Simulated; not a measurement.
**Cs: from a first cell to all-electron results**

Aim: relax Cs, then solve it with and without frozen cores. The runs shown use PAW, LAPW and crystal datasets. Its runs: relaxed (PAW); the reference run (LAPW, PAW and crystal datasets).

Program: an electronic-structure code. Level of theory: DFT r²SCAN, with the methods named in each step. These are calculated values, not measurements.

## Step 1: The system as given

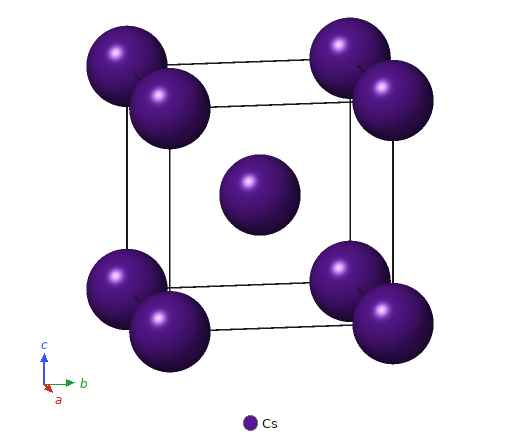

The starting structure, seen slightly off an axis (caesium purple). Atoms on the faces are drawn again on the opposite ones. The cell drawn here is the conventional one.

Structure file:

```cif
data_structure
_symmetry_space_group_name_H-M 'Im-3m'
_symmetry_Int_Tables_number 229
_cell_length_a 6.0450
_cell_length_b 6.0450
_cell_length_c 6.0450
_cell_angle_alpha 90.000
_cell_angle_beta 90.000
_cell_angle_gamma 90.000
_cell_volume 220.90
loop_
_atom_site_label
_atom_site_type_symbol
_atom_site_symmetry_multiplicity
_atom_site_Wyckoff_symbol
_atom_site_fract_x
_atom_site_fract_y
_atom_site_fract_z
_atom_site_occupancy
Cs1 Cs 2 a 0.00000 0.00000 0.00000 1
```

The file gives the conventional cell by its symmetry; the runs use the cell typed in the input.

## Step 2: Relaxed, PAW

Input file input.yaml:

```yaml
crystal:
  lattice:
    - [-3.0225, 3.0225, 3.0225]
    - [3.0225, -3.0225, 3.0225]
    - [3.0225, 3.0225, -3.0225]
  atoms:
    - { symbol: Cs, position: [0.0, 0.0, 0.0] }
kpoints:
  mp_grid: { grid: [12, 12, 12] }
scf:
  occupations: { method: fermi_dirac, width: 0.05 }
hamiltonian:
  xc: r2scan
  pseudopotentials: { kind: paw }
output:
  forces: true
  stress: true
relax:
  f_tol: 0.003
  max_steps: 80
  cell: {}
```

Started as:

```console
$ dft run input.yaml --threads 1 --pin off --max-ram 3072MiB --backend cpu --events-out ev --progress --plain --runs-dir out
```

The program printed:

```text
Engine: dft
Pseudopotentials: kind: paw
Pseudopotential: Cs, paw, valence charge 9, recommended cutoff 500 eV (meta_gga)
Functional definition: r2SCAN
  parameter k0 = 0.174
  parameter k1 = 0.065
  parameter a1 = 4.9479
  exchange = r2scan_x(k0 = k0, k1 = k1, a1 = a1)
  correlation = r2scan_c
Crystal: 1 atoms, lattice volume = 110.448 Å³
Basis set: ecut = 500 eV, 2779 PW (Γ), exchange–correlation on 160×160×160 points (64 copies of the dense FFT grid, shifted against one another)
Bands: 9, of which v1, the nominal top of the filled ones, is band 5 counted from 1 (4 counted from 0)
Symmetry: 48 space group operations
Space group: Im-3m (ITA 229), of the structure as read, at distance tolerance 4.8e-5 Å
k-points: 72 of 1728
Non-local potential: Cs, projectors of the file, l = 0: 3, l = 1: 2, l = 2: 2, l = 3: 2
PAW form: soft (Blöchl's): semilocal exchange-correlation on the pseudo side does not see the compensation charge
PAW frozen core: Cs, regenerated for the run's functional (the file was generated under x = pbe(κ = 0.804, μ = 0.2195149727645171), c = pbe(β = 0.06672455060314922))
PAW one-centre angular grid: Cs, 302 points (default); XC on 160 Gauss nodes
Initial density: superposition of atomic densities (neutral atoms: chi_scale 0, normalization atom), corrected by the library's trained network
Initial wavefunctions: pseudopotential atomic-orbital guess
Functional: x = r2scan, c = r2scan; τ floored in thin density (d = 2e-4 eV/Å³)
SCF iter   1: F=—  HF=-5685.918499 eV  |F-HF|=—  |Δ(HF+E_count)|=         —  Δρ=2.08e-3  dr2=4.75e-3  dr2_τ=1.54e-4  ethr=1.77e-3  ⟨swp⟩=6.0  Hψ=5533  notcnv=0
preconditioner: auto → Kerker (q_TF=auto, 1.796 Å⁻¹)  [metal: Δε(μ)=0.023 eV  Ē_g=2.942 eV  σ=0.050 eV  W_gap=0.11  n_scr=12 (ndim 8)  ℏωp=3.5 eV  f_vac=0.000  D(μ)=1.47/eV (n_scr^D=12)]
SCF iter   2: F=—  HF=-5685.918982 eV  |F-HF|=—  |Δ(HF+E_count)|=   4.83e-4  Δρ=1.09e-3  dr2=1.26e-3  dr2_τ=8.16e-5  ethr=5.27e-5  ⟨swp⟩=2.1  Hψ=1871  notcnv=0
SCF iter   3: F=—  HF=-5685.919370 eV  |F-HF|=—  |Δ(HF+E_count)|=   3.87e-4  Δρ=2.03e-4  dr2=7.76e-5  dr2_τ=6.87e-6  ethr=1.40e-5  ⟨swp⟩=2.0  Hψ=1226  notcnv=0
SCF iter   4: F=—  HF=-5685.919448 eV  |F-HF|=—  |Δ(HF+E_count)|=   7.84e-5  Δρ=5.90e-5  dr2=9.05e-6  dr2_τ=2.61e-7  ethr=8.62e-7  ⟨swp⟩=2.0  Hψ=990  notcnv=0
SCF iter   5: F=—  HF=-5685.919458 eV  |F-HF|=—  |Δ(HF+E_count)|=   9.65e-6  Δρ=7.83e-6  dr2=1.92e-7  dr2_τ=3.41e-9  ethr=1.01e-7  ⟨swp⟩=2.0  Hψ=911  notcnv=0
SCF iter   6: F=-5685.919458 eV  HF=-5685.919458 eV  |F-HF|=6.98e-9  |Δ(HF+E_count)|=   8.50e-8  Δρ=1.74e-6  dr2=2.72e-9  dr2_τ=1.73e-10  ethr=1.11e-9  ⟨swp⟩=4.5  Hψ=1970  notcnv=0
SCF 1 converged in 6 iterations: F = -5685.919458 eV  dr2 = 2.72e-9
relax step   1: F+E_penalty+E_count = -5685.91945755 eV  Δ(F+E_penalty+E_count) = +0.000e0 eV  max|allowed force component| = 0.000e0 eV/Å  Δτ_max = 0.0000 Å  P = +0.249 GPa  Ω = 110.448 Å³  (6 SCF iters, dr2 threshold 1.00e-7 eV, accepted)
Crystal: 1 atoms, lattice volume = 111.397 Å³
Basis set: ecut = 500 eV, 2899 PW (Γ), exchange–correlation on 160×160×160 points (64 copies of the dense FFT grid, shifted against one another)
Initial density: handed on by an earlier stage of this run
Initial wavefunctions: those handed on with the density
iter 1 solved again at ethr=1.48e-8 eV; its pass at ethr=3.10e-3 eV (dr2=1.33e-6 eV) is discarded
SCF iter   1: F=—  HF=-5685.920061 eV  |F-HF|=—  |Δ(HF+E_count)|=         —  Δρ=6.73e-5  dr2=9.53e-6  dr2_τ=3.93e-5  ethr=1.48e-8  ⟨swp⟩=3.0  Hψ=6391  notcnv=0
eigensolver tolerance schedule calibrated: the retry pair's looser diagonalisation under-reported the residual by θ = 0.86 (0.16/decade); ethr = c·dr2/N_el runs at the constant in force after the calibration composes with the one it found (an armed cap, an earlier calibration), c = 3.8e-2
preconditioner: auto → Kerker (q_TF=auto, 1.794 Å⁻¹)  [metal: Δε(μ)=0.024 eV  Ē_g=2.934 eV  σ=0.050 eV  W_gap=0.12  n_scr=12 (ndim 8)  ℏωp=3.5 eV  f_vac=0.000  D(μ)=1.44/eV (n_scr^D=12)]
SCF iter   2: F=—  HF=-5685.920861 eV  |F-HF|=—  |Δ(HF+E_count)|=   8.00e-4  Δρ=1.16e-5  dr2=4.32e-7  dr2_τ=5.65e-8  ethr=1.48e-8  ⟨swp⟩=3.4  Hψ=1654  notcnv=0
SCF iter   3: F=—  HF=-5685.920862 eV  |F-HF|=—  |Δ(HF+E_count)|=   1.31e-6  Δρ=6.12e-6  dr2=1.35e-7  dr2_τ=1.82e-9  ethr=4.25e-10  ⟨swp⟩=5.3  Hψ=2148  notcnv=0
SCF iter   4: F=-5685.920862 eV  HF=-5685.920862 eV  |F-HF|=5.30e-9  |Δ(HF+E_count)|=   1.22e-9  Δρ=2.30e-6  dr2=1.82e-8  dr2_τ=1.02e-10  ethr=4.25e-10  ⟨swp⟩=4.1  Hψ=1931  notcnv=0
SCF 2 converged in 4 iterations: F = -5685.920862 eV  dr2 = 1.82e-8
relax step   2: F+E_penalty+E_count = -5685.92086236 eV  Δ(F+E_penalty+E_count) = -1.405e-3 eV  max|allowed force component| = 0.000e0 eV/Å  Δτ_max = 0.0000 Å  P = +0.226 GPa  Ω = 111.397 Å³  energy of the carried Pulay correction = -1.612e-6 eV  (4 SCF iters, dr2 threshold 1.00e-7 eV, accepted)
Crystal: 1 atoms, lattice volume = 122.051 Å³
Basis set: ecut = 500 eV, 3055 PW (Γ), exchange–correlation on 160×160×160 points (64 copies of the dense FFT grid, shifted against one another)
iter 1 solved again at ethr=1.35e-5 eV; its pass at ethr=3.10e-3 eV (dr2=1.21e-3 eV) is discarded
SCF iter   1: F=—  HF=-5685.836268 eV  |F-HF|=—  |Δ(HF+E_count)|=         —  Δρ=8.19e-4  dr2=1.45e-3  dr2_τ=4.52e-3  ethr=1.35e-5  ⟨swp⟩=2.4  Hψ=6759  notcnv=0
preconditioner: auto → Kerker (q_TF=auto, 1.767 Å⁻¹)  [metal: Δε(μ)=0.018 eV  Ē_g=2.819 eV  σ=0.050 eV  W_gap=0.09  n_scr=12 (ndim 8)  ℏωp=3.4 eV  f_vac=0.000  D(μ)=1.37/eV (n_scr^D=12)]
SCF iter   2: F=—  HF=-5685.928564 eV  |F-HF|=—  |Δ(HF+E_count)|=   9.23e-2  Δρ=1.11e-4  dr2=2.93e-5  dr2_τ=1.17e-5  ethr=1.35e-5  ⟨swp⟩=3.4  Hψ=1624  notcnv=0
SCF iter   3: F=—  HF=-5685.928663 eV  |F-HF|=—  |Δ(HF+E_count)|=   9.85e-5  Δρ=7.04e-5  dr2=1.31e-5  dr2_τ=3.52e-7  ethr=3.26e-7  ⟨swp⟩=2.0  Hψ=1174  notcnv=0
SCF iter   4: F=—  HF=-5685.928661 eV  |F-HF|=—  |Δ(HF+E_count)|=   1.66e-6  Δρ=2.11e-5  dr2=1.97e-6  dr2_τ=1.54e-8  ethr=1.46e-7  ⟨swp⟩=2.0  Hψ=992  notcnv=0
SCF iter   5: F=—  HF=-5685.928664 eV  |F-HF|=—  |Δ(HF+E_count)|=   2.60e-6  Δρ=1.06e-5  dr2=2.14e-7  dr2_τ=6.04e-9  ethr=2.19e-8  ⟨swp⟩=2.0  Hψ=920  notcnv=0
SCF iter   6: F=-5685.928664 eV  HF=-5685.928664 eV  |F-HF|=5.95e-8  |Δ(HF+E_count)|=   4.16e-7  Δρ=4.33e-6  dr2=4.72e-8  dr2_τ=1.28e-9  ethr=1.11e-9  ⟨swp⟩=4.5  Hψ=1962  notcnv=0
SCF 3 converged in 6 iterations: F = -5685.928664 eV  dr2 = 4.72e-8
relax step   3: F+E_penalty+E_count = -5685.92866415 eV  Δ(F+E_penalty+E_count) = -7.802e-3 eV  max|allowed force component| = 0.000e0 eV/Å  Δτ_max = 0.0000 Å  P = +0.022 GPa  Ω = 122.051 Å³  energy of the carried Pulay correction = -1.881e-5 eV  (6 SCF iters, dr2 threshold 1.00e-7 eV, accepted)
Crystal: 1 atoms, lattice volume = 123.309 Å³
Basis set: ecut = 500 eV, 3103 PW (Γ), exchange–correlation on 160×160×160 points (64 copies of the dense FFT grid, shifted against one another)
iter 1 solved again at ethr=1.53e-8 eV; its pass at ethr=3.10e-3 eV (dr2=1.38e-6 eV) is discarded
SCF iter   1: F=—  HF=-5685.927591 eV  |F-HF|=—  |Δ(HF+E_count)|=         —  Δρ=7.48e-5  dr2=1.26e-5  dr2_τ=5.62e-5  ethr=1.53e-8  ⟨swp⟩=3.0  Hψ=6442  notcnv=0
eigensolver tolerance schedule calibrated: the retry pair's looser diagonalisation under-reported the residual by θ = 0.89 (0.17/decade); ethr = c·dr2/N_el runs at the constant in force after the calibration composes with the one it found (an armed cap, an earlier calibration), c = 3.6e-2
preconditioner: auto → Kerker (q_TF=auto, 1.764 Å⁻¹)  [metal: Δε(μ)=0.017 eV  Ē_g=2.843 eV  σ=0.050 eV  W_gap=0.09  n_scr=12 (ndim 8)  ℏωp=3.3 eV  f_vac=0.000  D(μ)=1.35/eV (n_scr^D=0)]
SCF iter   2: F=—  HF=-5685.928755 eV  |F-HF|=—  |Δ(HF+E_count)|=   1.16e-3  Δρ=1.25e-5  dr2=5.07e-7  dr2_τ=7.64e-8  ethr=1.53e-8  ⟨swp⟩=3.5  Hψ=1659  notcnv=0
SCF iter   3: F=—  HF=-5685.928757 eV  |F-HF|=—  |Δ(HF+E_count)|=   1.86e-6  Δρ=6.57e-6  dr2=1.64e-7  dr2_τ=1.48e-9  ethr=2.00e-9  ⟨swp⟩=2.0  Hψ=992  notcnv=0
SCF iter   4: F=—  HF=-5685.928757 eV  |F-HF|=—  |Δ(HF+E_count)|=   3.86e-8  Δρ=2.65e-6  dr2=2.90e-8  dr2_τ=1.14e-10  ethr=6.45e-10  ⟨swp⟩=2.0  Hψ=977  notcnv=0
SCF iter   5: F=—  HF=-5685.928757 eV  |F-HF|=—  |Δ(HF+E_count)|=  2.97e-10  Δρ=7.60e-7  dr2=7.36e-10  dr2_τ=2.63e-11  ethr=1.14e-10  ⟨swp⟩=2.0  Hψ=992  notcnv=0
SCF iter   6: F=—  HF=-5685.928757 eV  |F-HF|=—  |Δ(HF+E_count)|=   3.90e-9  Δρ=2.43e-7  dr2=1.36e-10  dr2_τ=2.48e-12  ethr=2.91e-12  ⟨swp⟩=2.5  Hψ=1026  notcnv=0
SCF iter   7: F=—  HF=-5685.928757 eV  |F-HF|=—  |Δ(HF+E_count)|=  1.54e-10  Δρ=1.07e-7  dr2=3.10e-11  dr2_τ=7.96e-13  ethr=1.00e-12  ⟨swp⟩=2.7  Hψ=1003  notcnv=0
SCF iter   8: F=-5685.928757 eV  HF=-5685.928757 eV  |F-HF|=5.46e-12  |Δ(HF+E_count)|=  7.28e-11  Δρ=4.62e-8  dr2=3.98e-12  dr2_τ=1.15e-13  ethr=1.00e-12  ⟨swp⟩=5.5  Hψ=2314  notcnv=0
SCF 4 converged in 8 iterations: F = -5685.928757 eV  dr2 = 3.98e-12
relax step   4: F+E_penalty+E_count = -5685.92875672 eV  Δ(F+E_penalty+E_count) = -9.258e-5 eV  max|allowed force component| = 0.000e0 eV/Å  Δτ_max = 0.0000 Å  P = +0.002 GPa  Ω = 123.309 Å³  energy of the carried Pulay correction = -2.074e-5 eV  (8 SCF iters, accepted)
Initial wavefunctions: pseudopotential atomic-orbital guess (no wavefunctions were taken with the density)
iter 1 solved again at ethr=7.10e-8 eV; its pass at ethr=3.10e-3 eV (dr2=6.39e-6 eV) is discarded
SCF iter   1: F=—  HF=-5685.928778 eV  |F-HF|=—  |Δ(HF+E_count)|=         —  Δρ=7.64e-6  dr2=6.62e-9  dr2_τ=1.67e-8  ethr=7.10e-8  ⟨swp⟩=3.3  Hψ=7750  notcnv=0
preconditioner: auto → Kerker (q_TF=auto, 1.764 Å⁻¹)  [metal: Δε(μ)=0.017 eV  Ē_g=2.847 eV  σ=0.050 eV  W_gap=0.09  n_scr=12 (ndim 8)  ℏωp=3.3 eV  f_vac=0.000  D(μ)=1.35/eV (n_scr^D=0)]
SCF iter   2: F=—  HF=-5685.928778 eV  |F-HF|=—  |Δ(HF+E_count)|=   1.59e-7  Δρ=3.99e-6  dr2=1.68e-9  dr2_τ=8.66e-9  ethr=7.35e-11  ⟨swp⟩=2.5  Hψ=1050  notcnv=0
SCF iter   3: F=—  HF=-5685.928778 eV  |F-HF|=—  |Δ(HF+E_count)|=   1.00e-7  Δρ=2.65e-7  dr2=2.86e-11  dr2_τ=1.61e-11  ethr=1.87e-11  ⟨swp⟩=2.6  Hψ=1044  notcnv=0
SCF iter   4: F=-5685.928778 eV  HF=-5685.928778 eV  |F-HF|=6.37e-12  |Δ(HF+E_count)|=  7.25e-10  Δρ=5.02e-8  dr2=4.37e-12  dr2_τ=5.90e-13  ethr=1.00e-12  ⟨swp⟩=6.2  Hψ=2418  notcnv=0
SCF 5 converged in 4 iterations: F = -5685.928778 eV  dr2 = 4.37e-12
relax step   5: F+E_penalty+E_count = -5685.92877778 eV  Δ(F+E_penalty+E_count) = -2.105e-5 eV  max|allowed force component| = 0.000e0 eV/Å  Δτ_max = 0.0000 Å  P = +0.002 GPa  Ω = 123.309 Å³  stress off target by 2.47e-3 GPa  SCF on the basis re-selected at this cell (its energy is not comparable with the rows above)  (4 SCF iters)
basis re-selected at this cell: Δ(F+E_penalty+E_count) = -2.105e-5 eV, ΔP = +0.000 GPa vs the last step (what re-selecting the basis moved, of the pressure what is left beyond the Pulay correction that the steps carried, after the strain that the cell walked since its last selection, with what the two solves' SCF thresholds leave and, on support functions, any second-order correction that the steps lacked; it is no measure of the basis error at this ecutwfc). This SCF's stress stands 2.47e-3 GPa from its target on what of the cell is left free (relax.cell.stress_tol is 5.00e-2 GPa) and its largest allowed force component is 0.00e0 eV/Å (relax.f_tol is 3.00e-3 eV/Å): within both
SCF converged after 4 iterations
Free energy (F): -5685.928778 eV
Harris-Foulkes:  -5685.928778 eV  (|F-HF|=6.37e-12)
Internal energy: -5685.918066 eV  (E = F + TS)
E sigma→0 (E₀):  -5685.923422 eV
Entropy (-TS):   -0.010712 eV (-10.712 meV/atom)
Fermi energy:    2.031053 eV
--- Per-component energies (eV) ---
  E_band       = -99.594852
  E_kinetic    = 140.743260
  E_local      = -405.742326  (includes V_loc(G=0)·N_el)
  E_nonlocal   = 29.261487
  E_hartree    = 142.341546
  E_xc         = -160.834388
  E_vxc        = -135.552489  (∫ρ·V_xc dr)
  E_paw        = -5093.302915  (= ΣΔE_a)
  E_vpaw       = -19.792670  (= ΣTr[D̂ρ^β])
  E_aug_tail   = -0.000000  (compensation charges beyond the density's cutoff)
  E_vtau       = 6.804780  (kinetic-family band-sum trace: ∫τ·v_τ [+ j·A + Jᵃ·Aᵃ] dr)
  E_ewald      = -338.434610
  E_core_change = 0.049879  (= ΣΔE_core)
  E_smearing   = -0.010712  (= −TS)
  E_closure    = -0.000000  (closes the sum)
  Σ components = -5685.928778   (vs F -5685.928778, Δ=0.00e0)
--- Forces (eV/Å), atoms counted from 1 ---
  atom   1  Cs    -0.00000000     0.00000000     0.00000000
  max |Σ_I F_I| component: 5.96e-32 eV/Å
--- Stress (GPa, compression-positive) ---
        0.002473       0.000000       0.000000
        0.000000       0.002473       0.000000
       -0.000000      -0.000000       0.002473
  P = ⅓ Tr σ = 0.0025 GPa (0.025 kbar)
--- Relaxed structure (4 steps of the walk, 4 accepted, 1 SCFs on fresh bases) ---
  F+E_penalty+E_count = -5685.92877778 eV   max|allowed force component| = 0.000e0 eV/Å   (the final SCF, on the basis selected at the relaxed cell)
  cell:  # Å, volume = 123.3093 Å³
    - [-3.1355373132619744, 3.1355373132619744, 3.1355373132619744]
    - [3.1355373132619744, -3.1355373132619744, 3.1355373132619744]
    - [3.1355373132619744, 3.1355373132619744, -3.1355373132619744]
  atoms:
    - { symbol: Cs, position: [0.0, 0.0, 0.0] }
```

Run time: 44 s. Hardware: 1 thread of Arm Neoverse V1, shared host; peak memory 0.68 GiB.

Relaxation path:

```
step  energy from step 1 (eV/cell)  largest force component (eV/Å)  pressure (GPa)  volume (Å³)
   1                        0.0000                          0.0000            0.25       110.45
   2                       -0.0014                          0.0000            0.23       111.40
   3                       -0.0092                          0.0000            0.02       122.05
   4                       -0.0093                          0.0000            0.00       123.31
   5                       -0.0093                          0.0000            0.00       123.31
```

Step 1 is the start. Step 5 repeats the geometry before on a plane-wave basis chosen anew for that cell, so the energy can jump there without any move; the table keeps such jumps.

| input's cell | before | after | change |
| --- | --- | --- | --- |
| a (Å) | 5.235 | 5.431 | +3.7 % |
| b (Å) | 5.235 | 5.431 | +3.7 % |
| c (Å) | 5.235 | 5.431 | +3.7 % |
| volume (Å³/atom) | 110.45 | 123.31 | +11.6 % |

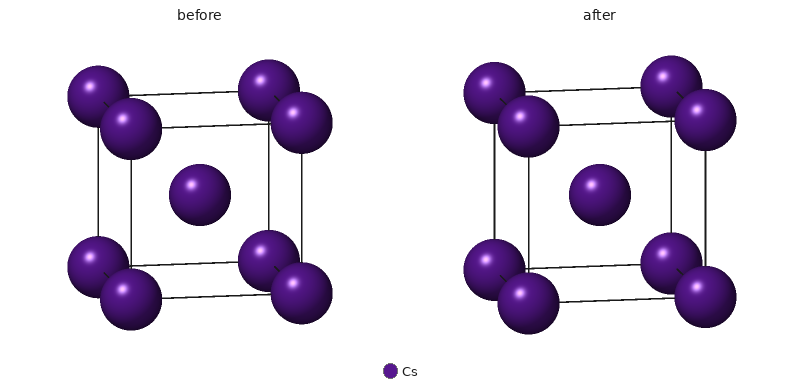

Before and after, at one scale.

[end of part 1 of 2]
